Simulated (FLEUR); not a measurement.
# Energy of WC along an even scaling of the cell

System: WC (Fm-3m, 2 atoms in the cell).
Method: Kohn-Sham DFT of a periodic cell, LDA, all-electron, no spin polarisation (FLEUR MaX-R8.1 (later development tree)).

The 5 runs differ only in the geometry, by an even scaling of the cell at fixed fractional positions. The structure derives from a Materials Project entry.

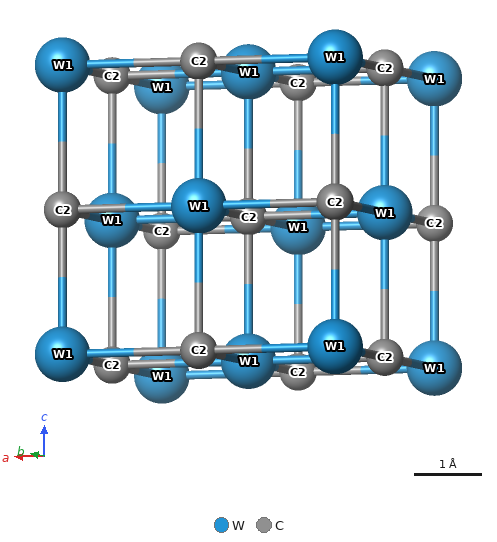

Figure 1. The structure of run 3 (ball-and-stick view of the cell 4 times as large as that of the calculation, set on its symmetry axes, seen at an oblique angle; atoms are numbered from 1 in the order of the input).

**Input of run 3**
```
<?xml version="1.0" encoding="UTF-8" standalone="no"?>
<fleurInput fleurInputVersion="0.39">
   <comment>
      WC                                                                                                  
   </comment>
   <calculationSetup>
      <cutoffs Kmax="5.07" Gmax="15.7" GmaxXC="15.7" numbands="0"/>
      <scfLoop itmax="60" minDistance="0.00001" maxIterBroyd="15" imix="Anderson" alpha="0.05" precondParam="0.0" spinf="2.0" sdNocoIR="T"/>
      <coreElectrons ctail="T" frcor="F" kcrel="0" coretail_lmax="0"/>
      <xcFunctional name="vwn" relativisticCorrections="F"/>
      <magnetism jspins="1"/>
      <soc l_soc="F" theta="0.0" phi="0.0" spav="F"/>
      <expertModes spex="0" secvar="F"/>
      <geometryOptimization l_f="F" forcealpha="1.0" forcemix="BFGS" epsdisp="0.00001" epsforce="0.00001"/>
      <ldaU l_linMix="F" mixParam="0.05" spinf="1.0"/>
   </calculationSetup>
   <cell>
      <bzIntegration valenceElectrons="32.0" mode="hist" fermiSmearingEnergy="0.00183747">
         <kPointListSelection listName="default-1"/>
         <!-- k-points included here -->
         <xi:include xmlns:xi="http://www.w3.org/2001/XInclude" href="kpts.xml"> </xi:include>
      </bzIntegration>
      <!-- symmetry operations included here -->
      <xi:include xmlns:xi="http://www.w3.org/2001/XInclude" href="sym.xml"> </xi:include>
      <bulkLattice scale="1.0000000000">
         <bravaisMatrix>
            <row-1>    0.0000000000000000     4.1435722377924256     4.1435722377924256</row-1>
            <row-2>    4.1435722377924256     0.0000000000000000     4.1435722377924256</row-2>
            <row-3>    4.1435722377924256     4.1435722377924256     0.0000000000000000</row-3>
         </bravaisMatrix>
      </bulkLattice>
   </cell>
   <atomSpecies>
      <species name="Tungsten (W)" element="W" atomicNumber="74">
         <mtSphere radius="2.3" gridPoints="783" logIncrement="0.017"/>
         <atomicCutoffs lmax="9" lnonsphr="9"/>
         <electronConfig flipSpins="F">
            <coreConfig>(1s1/2) (2s1/2) (2p1/2) (2p3/2) (3s1/2) (3p1/2) (3p3/2) (4s1/2) (3d3/2) (3d5/2) (4p1/2) (4p3/2) (4d3/2) (4d5/2)</coreConfig>
            <valenceConfig>(5s1/2) (5p1/2) (5p3/2) (6s1/2) (4f5/2) (4f7/2) (5d3/2) (5d5/2)</valenceConfig>
            <stateOccupation state="(5d3/2)" spinUp="0.800000" spinDown="0.800000"/>
            <stateOccupation state="(5d5/2)" spinUp="1.200000" spinDown="1.200000"/>
         </electronConfig>
         <energyParameters s="6" p="6" d="5" f="4"/>
         <lo type="SCLO" l="0" n="5" eDeriv="0"/>
         <lo type="SCLO" l="1" n="5" eDeriv="0"/>
         <lo type="SCLO" l="2" n="5" eDeriv="2"/>
         <lo type="SCLO" l="3" n="4" eDeriv="2"/>
      </species>
      <species name="Carbon (C)" element="C" atomicNumber="6">
         <mtSphere radius="1.42" gridPoints="487" logIncrement="0.021"/>
         <atomicCutoffs lmax="8" lnonsphr="8"/>
         <electronConfig flipSpins="F">
            <coreConfig>(1s1/2)</coreConfig>
            <valenceConfig>(2s1/2) (2p1/2) (2p3/2)</valenceConfig>
            <stateOccupation state="(2p1/2)" spinUp="0.333333" spinDown="0.333333"/>
            <stateOccupation state="(2p3/2)" spinUp="0.666667" spinDown="0.666667"/>
         </electronConfig>
         <energyParameters s="2" p="2" d="3" f="4"/>
         <lo type="SCLO" l="0" n="2" eDeriv="2"/>
         <lo type="SCLO" l="1" n="2" eDeriv="2"/>
         <lo type="SCLO" l="2" n="3" eDeriv="2"/>
      </species>
   </atomSpecies>
   <atomGroups>
      <atomGroup species="Tungsten (W)">
         <relPos label="                   1">.0000000000 .0000000000 .0000000000</relPos>
         <force calculate="T" relaxXYZ="TTT"/>
      </atomGroup>
      <atomGroup species="Carbon (C)">
         <relPos label="                   2">1.000/2.000 1.000/2.000 1.000/2.000</relPos>
         <force calculate="T" relaxXYZ="TTT"/>
      </atomGroup>
   </atomGroups>
   <output dos="F" band="F" slice="F">
      <checks vchk="F" cdinf="F"/>
      <bandDOS minEnergy="-.5*Htr" maxEnergy="0.5*Htr" sigma="0.015" storeEVData="T"/>
      <vacuumDOS vacdos="F" integ="F" star="F" nstars="0" locx1="0.0" locy1="0.0" locx2="0.0" locy2="0.0" nstm="0" tworkf="0.0"/>
      <unfoldingBand unfoldBand="F" supercellX="1" supercellY="1" supercellZ="1"/>
      <plotting iplot="0" polar="F">
         <plot TwoD="T" vec1="  1.0  0.0  0.0" vec2="  0.0  1.0  0.0" vec3="  0.0  0.0  1.0" zero="  0.0  0.0  0.0" file="plot"/>
      </plotting>
      <chargeDensitySlicing numkpt="0" minEigenval="0.0" maxEigenval="0.0" nnne="0" pallst="F"/>
      <specialOutput eonly="F"/>
      <moessbauerParams electricFieldGradient="T" isomerShift="T" coreHyperfine="T" valenceHyperfine="T"/>
      <magneticCircularDichroism mcd="F" energyLo="-10.0" energyUp="0.0"/>
   </output>
  <!-- We include the file relax.xml here to enable relaxations (see documentation) -->
  <xi:include xmlns:xi="http://www.w3.org/2001/XInclude" href="relax.xml"> <xi:fallback/> </xi:include>
</fleurInput>
```

Command:
```bash
inpgen -f crystal.txt -profile fastHighL; fleur_MPI
```

Lattice vectors (Å) and fractional positions of run 3:
```
   0.000000    2.192684    2.192684
   2.192684    0.000000    2.192684
   2.192684    2.192684    0.000000
W   0.000000  0.000000  0.000000
C   0.500000  0.500000  0.500000
```

Run 2 has the same physical settings and fractional positions; its lattice vectors (Å) are:
```
   0.000000    2.163050    2.163050
   2.163050    0.000000    2.163050
   2.163050    2.163050    0.000000
```

**Results, with one run withheld**

```tsv
run	volume per atom (Å³)	free energy per atom, from the lowest run given (meV)
1	9.910	0.00
2	10.120	?
3	10.542	19.66
4	10.964	78.58
5	11.175	118.97
```

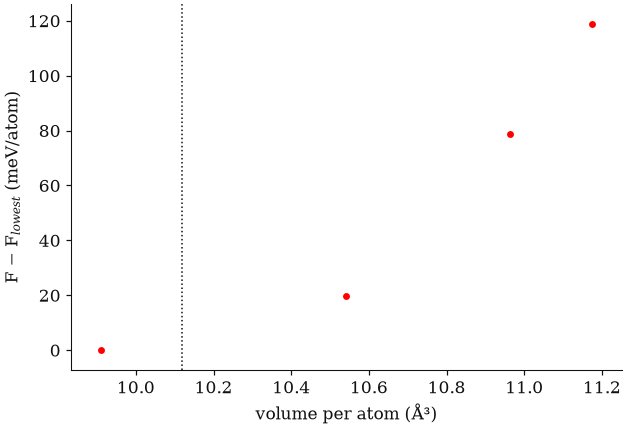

Figure 2. Free energy per atom of the runs given; the dotted line marks run 2.

What should run 2 give?

A quadratic polynomial in V^(−2/3) (the Birch–Murnaghan form), fitted to the 4 runs given, misses them by at most 0.07 meV per atom. With x = V^(−2/3) − 0.20686 Å⁻², it reads F = 29.156 − 9036.8 x + 6.1571e+05 x² (meV per atom). At run 2 it gives −3.87 meV per atom, and the run itself gives −4.03. The fit has its minimum at 10.087 Å³ per atom, where V d²F/dV² gives 399 GPa: the bulk modulus at this level, since symmetry fixes the shape and the positions.

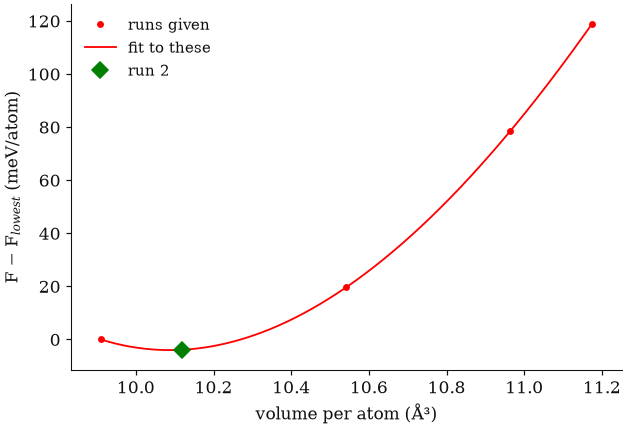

Figure 3. The fit and the withheld run.

**Output (run 2)**
```
Welcome to FLEUR        (www.flapw.de)
      MaX-Release 8.1          (www.max-centre.eu)

 ========== k-point set info ==========
 Selected k-point list: default-1
 k-point list type: mesh
 10 x 10 x 10
 Number of k points: 47

 ------------Calculation Setup---------------------------
 Number of MPI-tasks      :            1
 Number of PE/node        :            1
 Number of OMP-threads    :            1
 Most efficient MPI parallelization for:
           1          47
 Additional eigenvalue parallelization possible
 Number of basis functions:          367
 Approximate size of matrices (H+S) per k-point:         0.002 GB
 --------------------------------------------------------

 Iteration:     1   Distance:      28.31565284 me/bohr^3

 Iteration:     2   Distance:      23.97452253 me/bohr^3

 Iteration:     3   Distance:       8.72917646 me/bohr^3

 Iteration:     4   Distance:       7.69182853 me/bohr^3

 Iteration:     5   Distance:       3.54392398 me/bohr^3

 Iteration:     6   Distance:       1.53742247 me/bohr^3

 Iteration:     7   Distance:       0.31029821 me/bohr^3

 Iteration:     8   Distance:       0.19482873 me/bohr^3

 Iteration:     9   Distance:       0.02970529 me/bohr^3

 Iteration:    10   Distance:       0.03157908 me/bohr^3

 Iteration:    11   Distance:       0.00490331 me/bohr^3

 Iteration:    12   Distance:       0.00135399 me/bohr^3

 Iteration:    13   Distance:       0.00221235 me/bohr^3

 Iteration:    14   Distance:       0.00004001 me/bohr^3

 Iteration:    15   Distance:       0.00000423 me/bohr^3

 ********************************************************************
 Run finished successfully
 Stop message:
   all done
 ********************************************************************
```

Notes: Spin–orbit coupling is left out, which matters for W.

Run times: 5 timed runs behind this (LDA equation of state; inputs of 2 atoms) took 34 to 42 s of wall time each (median 38 s), on one thread of Arm Neoverse V2. The hosts were shared, so the times are rough.
